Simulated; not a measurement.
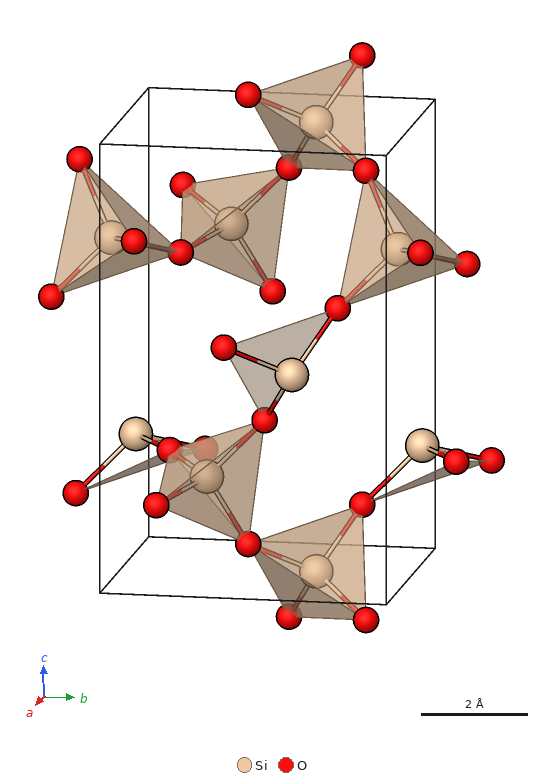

**Figure 1.** The structure as given in the input (polyhedral view of the cell of the calculation, seen slightly off an axis; polyhedra are completed across the faces of the cell).

# Si6O11 (charge +2): single-point calculation

The run: single-point calculation of Si6O11 (defect cell, 17 atoms in the cell, total charge +2). Method and program: DFT PBE, scalar-relativistic, plane waves, PAW, PAW set soft_1, no spin polarisation.

The structure derives from an entry of the Crystallography Open Database. Figures and captions count atoms from 1; the log counts them from 0 in places.

## What the program printed
```
Engine: dft, x86_64-unknown-linux-gnu
Pseudopotentials: kind: paw
Pseudopotential: Si, paw, valence charge 4, recommended cutoff 420 eV (normal), [file]
Pseudopotential: O, paw, valence charge 6, recommended cutoff 420 eV (normal), [file]
Functional definition: PBE
  parameter kappa = 0.804
  parameter beta = 0.06672455060314922
  exchange = pbe_x(kappa = kappa, mu = beta*pi^2/3)
  correlation = pbe_c(beta = beta)
Crystal: 17 atoms, lattice volume = 240.533 Å³
Basis set: ecut = 420 eV, 4715 PW (Γ), exchange–correlation on 72×80×120 points (8 copies of the dense FFT grid, shifted against one another)
Bands: 61, of which v1, the nominal top of the filled ones, is band 44 counted from 1 (43 counted from 0)
Symmetry: 1 space group operations
Space group: P1 (ITA 1), of the structure as read, at distance tolerance 6.2e-5 Å
k-points: 20 of 32 (time reversal used)
Non-local potential: Si, projectors of the file, l = 0: 2, l = 1: 2, l = 2: 1
Non-local potential: O, projectors of the file, l = 0: 2, l = 1: 2, l = 2: 1
PAW form: soft (Blöchl's): semilocal exchange-correlation on the pseudo side does not see the compensation charge
PAW one-centre angular grid: Si, 110 points (default); XC on 64 Gauss nodes
PAW one-centre angular grid: O, 110 points (default); XC on 64 Gauss nodes
Initial density: superposition of atomic densities (chi_scale 0.1, normalization cell, long waves kept (reshape's long-wave potential 0.32 eV rms))
Initial wavefunctions: pseudopotential atomic-orbital guess
Functional: x = pbe(κ = 0.804, μ = 0.2195149727645171), c = pbe(β = 0.06672455060314922)
SCF iter   1: F=—  HF=-10096.369393 eV  |F-HF|=—  |Δ(HF+E_count)|=         —  Δρ=1.76e-1  dr2=7.65e1  ethr=3.10e-3  ⟨swp⟩=6.2  Hψ=5922  notcnv=0  defer=152
preconditioner: auto → Resta (q_TF=auto, 2.307 Å⁻¹)  ε∞=2.6  [insulator: Δε(μ)=4.027 eV  Ē_g=17.745 eV  σ=0.050 eV  W_gap=1.00  n_scr=48 (ndim 8)  ℏωp=22.5 eV  f_vac=0.016  D(μ)=0.00/eV (n_scr^D=0)  ε∞_Penn≈2.6]
SCF iter   2: F=—  HF=-10075.482983 eV  |F-HF|=—  |Δ(HF+E_count)|=    2.09e1  Δρ=7.26e-2  dr2=1.25e1  ethr=3.10e-3  ⟨swp⟩=5.0  Hψ=3254  notcnv=0  defer=258
preconditioner: auto → LDOS  [metal: Δε(μ)=0.036 eV  Ē_g=15.359 eV  σ=0.050 eV  W_gap=0.35  n_scr=48 (ndim 8)  ℏωp=22.5 eV  f_vac=0.040  D(μ)=4.11/eV (n_scr^D=20)  β→1.0]
SCF iter   3: F=—  HF=-10074.923853 eV  |F-HF|=—  |Δ(HF+E_count)|=   5.59e-1  Δρ=2.76e-2  dr2=3.41e0  ethr=3.10e-3  ⟨swp⟩=4.0  Hψ=2272  notcnv=0  defer=226
SCF iter   4: F=—  HF=-10074.381821 eV  |F-HF|=—  |Δ(HF+E_count)|=   5.42e-1  Δρ=1.43e-2  dr2=8.00e-1  ethr=3.10e-3  ⟨swp⟩=4.2  Hψ=1783  notcnv=0  defer=233
SCF iter   5: F=—  HF=-10074.419684 eV  |F-HF|=—  |Δ(HF+E_count)|=   3.79e-2  Δρ=2.46e-2  dr2=3.78e0  ethr=9.09e-4  ⟨swp⟩=3.4  Hψ=1657  notcnv=0  defer=233  recentre
SCF iter   6: F=—  HF=-10074.311276 eV  |F-HF|=—  |Δ(HF+E_count)|=   1.08e-1  Δρ=3.76e-3  dr2=4.07e-2  ethr=9.09e-4  ⟨swp⟩=2.8  Hψ=1211  notcnv=0  defer=222
SCF iter   7: F=—  HF=-10074.310823 eV  |F-HF|=—  |Δ(HF+E_count)|=   4.53e-4  Δρ=4.23e-3  dr2=1.01e-1  ethr=4.62e-5  ⟨swp⟩=2.4  Hψ=1448  notcnv=0  defer=222
SCF iter   8: F=—  HF=-10074.307031 eV  |F-HF|=—  |Δ(HF+E_count)|=   3.79e-3  Δρ=1.59e-3  dr2=1.66e-2  ethr=4.62e-5  ⟨swp⟩=1.0  Hψ=998  notcnv=0  defer=222
SCF iter   9: F=—  HF=-10074.306810 eV  |F-HF|=—  |Δ(HF+E_count)|=   2.21e-4  Δρ=1.30e-3  dr2=9.02e-3  ethr=1.88e-5  ⟨swp⟩=1.1  Hψ=1061  notcnv=0  defer=222
SCF iter  10: F=—  HF=-10074.306587 eV  |F-HF|=—  |Δ(HF+E_count)|=   2.23e-4  Δρ=8.11e-4  dr2=3.37e-3  ethr=1.02e-5  ⟨swp⟩=1.0  Hψ=998  notcnv=0  defer=222
SCF iter  11: F=—  HF=-10074.306459 eV  |F-HF|=—  |Δ(HF+E_count)|=   1.28e-4  Δρ=2.62e-4  dr2=2.73e-4  ethr=3.83e-6  ⟨swp⟩=1.0  Hψ=998  notcnv=0  defer=222
SCF iter  12: F=—  HF=-10074.306441 eV  |F-HF|=—  |Δ(HF+E_count)|=   1.79e-5  Δρ=7.91e-5  dr2=2.21e-5  ethr=3.10e-7  ⟨swp⟩=1.2  Hψ=1055  notcnv=0  defer=222
SCF iter  13: F=—  HF=-10074.306474 eV  |F-HF|=—  |Δ(HF+E_count)|=   3.24e-5  Δρ=2.84e-5  dr2=2.37e-6  ethr=2.51e-8  ⟨swp⟩=2.0  Hψ=1660  notcnv=0  defer=222
SCF iter  14: F=—  HF=-10074.306474 eV  |F-HF|=—  |Δ(HF+E_count)|=   5.65e-8  Δρ=1.69e-5  dr2=9.69e-7  ethr=2.69e-9  ⟨swp⟩=2.6  Hψ=1631  notcnv=0  defer=222
SCF iter  15: F=—  HF=-10074.306474 eV  |F-HF|=—  |Δ(HF+E_count)|=   1.11e-7  Δρ=9.30e-6  dr2=2.78e-7  ethr=1.10e-9  ⟨swp⟩=2.0  Hψ=1661  notcnv=0  defer=222
SCF iter  16: F=-10074.306474 eV  HF=-10074.306474 eV  |F-HF|=3.85e-8  |Δ(HF+E_count)|=   2.21e-8  Δρ=3.41e-6  dr2=5.15e-8  ethr=1.14e-10  ⟨swp⟩=23.8  Hψ=12376  notcnv=0
SCF 1 converged in 16 iterations: F = -10074.306474 eV  dr2 = 5.15e-8
  greatest PAW one-centre occupation: 0.881 electrons in one spin orbital (limit 2), on the O atom at site 15 (counted from 0), in its partial waves of l = 0
```

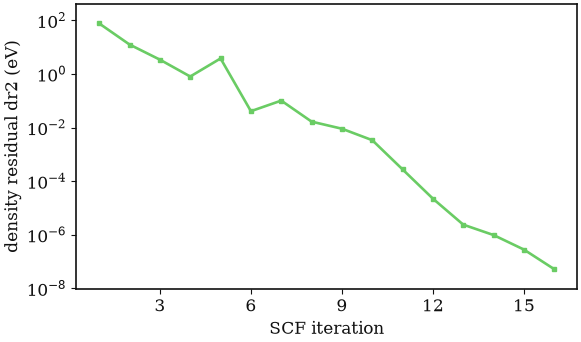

**Figure 2.** Convergence of the self-consistent field: density residual dr2 against the SCF iteration. The residual falls unevenly and jumps up by a factor of two or more 2 times on the way down.

```
SCF converged after 16 iterations
Free energy (F): -10074.306474 eV
Harris-Foulkes:  -10074.306474 eV  (|F-HF|=3.85e-8)
Internal energy: -10074.292740 eV  (E = F + TS)
E sigma→0 (E₀):  -10074.299607 eV
Entropy (-TS):   -0.013734 eV (-0.808 meV/atom)
Fermi energy:    1.775405 eV
--- Per-component energies (eV) ---
  E_band       = -466.669000
  E_kinetic    = 2124.640256
  E_local      = -5965.435459  (includes V_loc(G=0)·N_el)
  E_nonlocal   = 706.012283
  E_hartree    = 2219.254762
  E_xc         = -1110.897040
  E_vxc        = -1271.445057  (∫ρ·V_xc dr)
  E_paw        = -4869.299256  (= ΣΔE_a)
  E_vpaw       = -498.961817  (= ΣTr[D̂ρ^β])
  E_aug_tail   = 0.009111  (compensation charges beyond the density's cutoff)
  E_ewald      = -3178.577397
  E_smearing   = -0.013734  (= −TS)
  E_closure    = 0.000000  (closes the sum)
  E_deformation_potential = 21.566393  (in the stress; not in F)
  Σ components = -10074.306474   (vs F -10074.306474, Δ=0.00e0)
--- Forces (eV/Å), atoms counted from 1 ---
  atom   1  Si   -13.15427307    10.65981222    16.29394773
  atom   2  Si     0.85994010     0.96604822    -0.18722730
  atom   3  Si     2.10038777    -0.63156303    -2.35579799
  atom   4  Si    -1.32398434     0.22695636    -0.86784932
  atom   5  Si    -3.63217468     0.78640030     2.32747882
  atom   6  Si     0.78796437     0.43224010     0.99585059
  atom   7  O     -0.22590436     2.10975532    -1.08496957
  atom   8  O     -0.23407216    -0.17678387    -0.12256500
  atom   9  O      0.16874275     1.34782603     1.91213908
  atom  10  O      0.10320415     0.02176917     0.20484591
  atom  11  O      0.14061818    -0.06009626    -0.10268769
  atom  12  O      2.05552215     0.43112612     0.93485100
  atom  13  O     -1.63781953    -0.01191332    -0.04060199
  atom  14  O     -0.77363918     0.00590274     0.84218870
  atom  15  O     -1.21088683    -0.84000640     1.10467914
  atom  16  O     16.26892693   -15.17344604   -19.88264856
  atom  17  O     -0.29240835    -0.09406735     0.02822321
  max |Σ_I F_I| component: 1.44e-4 eV/Å
--- Stress (GPa, compression-positive) ---
        8.421593      -5.232378      -5.779487
       -5.232368       5.419289       5.682935
       -5.779484       5.682924      11.273537
  P = ⅓ Tr σ = 8.3715 GPa (83.715 kbar)
--- Band table (eV; the first three rows and the last of 20) ---
  k-point 0: bands = ["-18.0567", "-17.3274", "-16.9152", "-16.4541", "-16.3514", "-16.3049", "-16.0414", "-15.7084", "-15.4277", "-15.2665", "-15.2096", "-7.1970", "-6.4698", "-6.4455", "-5.7409", "-4.3430", "-3.9547", "-3.9026", "-3.7215", "-3.5020", "-3.3938", "-3.0037", "-2.0609", "-1.6541", "-1.5099", "-1.2073", "-1.1634", "-1.0780", "-0.8036", "-0.7132", "-0.4137", "-0.2416", "-0.0687", "-0.0548", "0.1167", "0.2836", "0.4576", "0.6840", "0.7987", "0.9017", "0.9571", "1.1950", "1.5678", "1.7368", "1.7528", "5.2676", "8.1128", "8.4194", "8.5864", "9.9134", "10.3325", "10.7335", "11.0487", "11.2337", "11.4952", "11.7473", "12.0314", "12.4531", "12.7687", "12.9639", "13.1708"]
  k-point 1: bands = ["-18.0463", "-17.3838", "-16.8188", "-16.5338", "-16.3536", "-16.2983", "-15.9706", "-15.7543", "-15.4237", "-15.2711", "-15.2101", "-7.2223", "-6.4537", "-6.1787", "-6.0678", "-4.2127", "-3.9996", "-3.8175", "-3.7593", "-3.5608", "-3.3782", "-3.0518", "-2.0012", "-1.6408", "-1.5471", "-1.2382", "-1.1914", "-1.0442", "-0.7703", "-0.5672", "-0.4453", "-0.3005", "-0.2154", "-0.0621", "0.1370", "0.2217", "0.5707", "0.6178", "0.7719", "0.9197", "1.0243", "1.1362", "1.5751", "1.7162", "1.8882", "5.2009", "7.8757", "8.5966", "9.2934", "9.4017", "10.2982", "10.5006", "10.9056", "11.1826", "11.5610", "11.7294", "12.2497", "12.4787", "12.6197", "12.8358", "13.3466"]
  k-point 2: bands = ["-18.0227", "-17.2759", "-16.9288", "-16.7022", "-16.3343", "-16.2546", "-15.9593", "-15.7368", "-15.3882", "-15.2451", "-15.2066", "-7.3888", "-6.8432", "-5.8823", "-5.4802", "-4.4553", "-4.1034", "-3.9646", "-3.7852", "-3.4246", "-3.3826", "-3.0175", "-2.1942", "-1.6226", "-1.4300", "-1.1767", "-1.1186", "-0.9936", "-0.7178", "-0.5728", "-0.4841", "-0.2810", "-0.1625", "-0.0681", "0.0785", "0.2357", "0.4151", "0.5975", "0.7737", "0.8917", "1.0321", "1.2659", "1.5655", "1.7399", "1.8072", "5.2078", "8.1002", "8.3812", "9.1258", "9.9931", "10.4228", "10.8193", "11.1003", "11.1758", "11.6069", "11.8163", "12.1198", "12.2615", "12.4092", "12.8731", "13.0356"]
  k-point 19: bands = ["-17.7907", "-17.1249", "-17.1062", "-16.6996", "-16.4761", "-16.2998", "-15.8547", "-15.8163", "-15.5592", "-15.3076", "-15.2123", "-6.7949", "-6.4761", "-5.8114", "-5.5328", "-4.8761", "-4.6008", "-3.8311", "-3.6724", "-3.4431", "-3.2105", "-3.0331", "-2.1222", "-1.7469", "-1.7170", "-1.3337", "-1.1488", "-0.7684", "-0.7472", "-0.5947", "-0.3712", "-0.3516", "-0.1689", "-0.0842", "0.1531", "0.2766", "0.5025", "0.6349", "0.7416", "0.8660", "1.0085", "1.1531", "1.2458", "1.5022", "1.9072", "5.2419", "8.1604", "8.7337", "10.2626", "10.5251", "10.8576", "10.8881", "11.2968", "11.5715", "11.8271", "11.8733", "11.9181", "12.2674", "12.4630", "12.6245", "12.8392"]
```

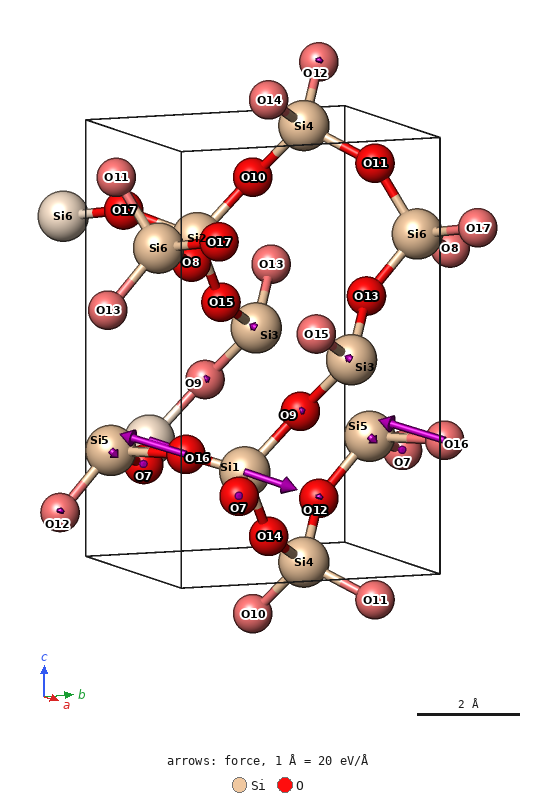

**Figure 3.** Forces on the atoms as pink arrows (ball-and-stick view of the cell of the calculation, seen slightly off an axis; neighbours outside the cell are drawn fainter; atoms are numbered from 1 in the order of the input); the smallest are left out. The largest act on O16 (29.84 eV/Å); Si1 (23.50 eV/Å). The geometry is not a stationary point of this energy.

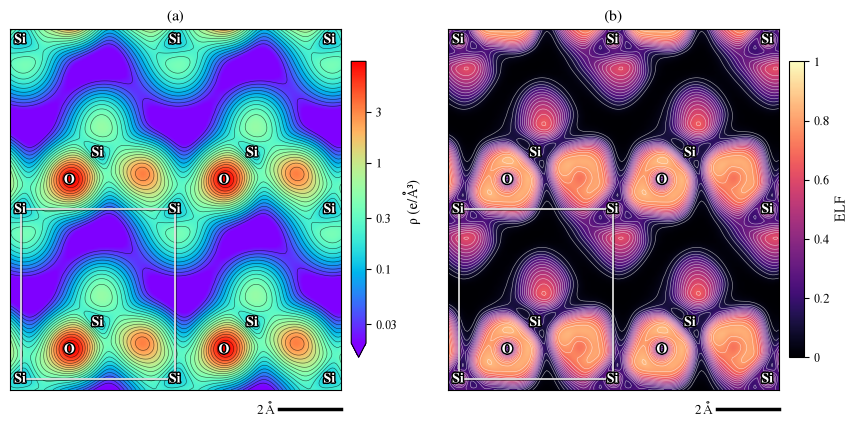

**Figure 4.** (a) valence electron density; (b) electron localisation function on the (001) plane of the calculation cell. The section cuts through Si and O sites. Si–O (1.30 Å): ρ at the midpoint is about 2.2 e/Å³; the ELF peaks at about 0.80 between the atoms (inside overlapping PAW spheres, so only a guide), which marks a shared but strongly polarised pair. Away from the nuclei the density in this plane falls to 0.008 e/Å³ at its lowest. The fields are those of the smooth PAW valence density.

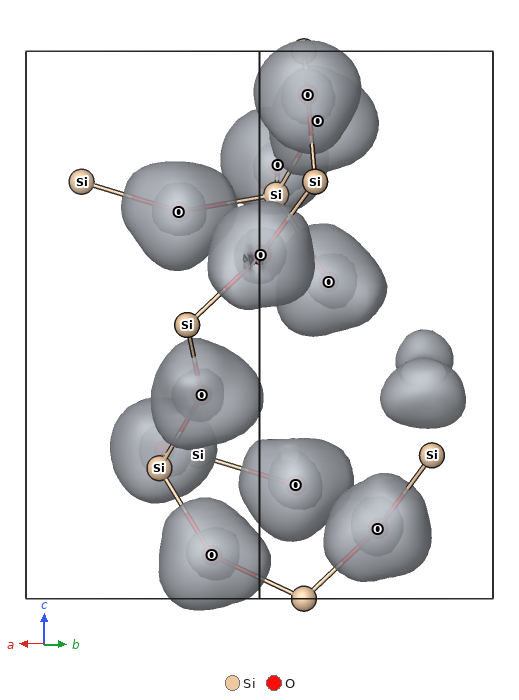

**Figure 5.** Isosurface of the ELF at 0.75 (grey), seen along [110]. Core shells and regions of very low density are left out. Sticks mark near contacts. The outline is the calculation cell. Values along the shortest contacts: Si–O (1.30 Å): the ELF peaks at about 0.80 between the atoms (inside overlapping PAW spheres, so only a guide), which marks a polar covalent bond.

This output came from the following input.

## The input
```yaml
crystal:
  lattice:
    - [-2.5103274377, 4.3480146658, 0.0]
    - [0.0, 0.0, 5.5092660079]
    - [7.5309823132, 4.3480146658, 0.0]
  atoms:
    - { symbol: Si, position: [0.7617495765, 0.3333333333, 0.2382504235] }
    - { symbol: Si, position: [0.2617495765, 0.3333333333, 0.7382504235] }
    - { symbol: Si, position: [0.976500847, 0.6666666667, 0.5] }
    - { symbol: Si, position: [0.476500847, 0.6666666667, 0.0] }
    - { symbol: Si, position: [0.2617495765, 0.0, 0.2617495765] }
    - { symbol: Si, position: [0.7617495765, 0.0, 0.7617495765] }
    - { symbol: O, position: [0.0486521033, 0.2055717715, 0.2072260374] }
    - { symbol: O, position: [0.5486521033, 0.2055717715, 0.7072260374] }
    - { symbol: O, position: [0.7865130045, 0.5389051049, 0.3720609296] }
    - { symbol: O, position: [0.2865130045, 0.5389051049, 0.8720609296] }
    - { symbol: O, position: [0.6648348922, 0.8722384382, 0.9207130329] }
    - { symbol: O, position: [0.2865130045, 0.7944282285, 0.1279390704] }
    - { symbol: O, position: [0.7865130045, 0.7944282285, 0.6279390704] }
    - { symbol: O, position: [0.6648348922, 0.4610948951, 0.0792869671] }
    - { symbol: O, position: [0.1648348922, 0.4610948951, 0.5792869671] }
    - { symbol: O, position: [0.5796629061, 0.17272972, 0.2702586447] }
    - { symbol: O, position: [0.0486521033, 0.1277615618, 0.7927739626] }
total_charge: 2
basis:
  ecutwfc: 420
kpoints:
  mp_grid: { grid: [4, 4, 2] }
hamiltonian:
  xc: pbe
  pseudopotentials: { kind: paw, paw: { folder: soft_1 } }
scf:
  occupations: { method: gaussian, width: 0.05 }
output:
  forces: true
  stress: true
  eigenvalues: true
  write_density: true
  write_potential: true
  elf: true
  volumetric_format: npy
```

Launched with:
```bash
dft run input.yaml --threads 4 --pin off --max-ram 8192MiB --backend cpu --events-out ev --progress --plain --runs-dir out
```

## Key numbers

```json
{"quantity": "outcome", "value": "converged"}
{"quantity": "electrons treated", "value": "88"}
{"quantity": "free energy", "value": "−10074.3065 eV"}
{"quantity": "Fermi energy", "value": "1.775 eV"}
{"quantity": "gap on the k-point mesh", "value": "none (metallic)"}
{"quantity": "pressure", "value": "8.37 GPa"}
{"quantity": "largest force (length of the vector)", "value": "29.837 eV/Å"}
{"quantity": "hardware", "value": "4 threads of Intel Xeon (Granite Rapids), 32 GiB of memory available, shared host"}
{"quantity": "wall time", "value": "5.6 s (CPU time 21 s)"}
{"quantity": "peak memory", "value": "0.77 GiB"}
```
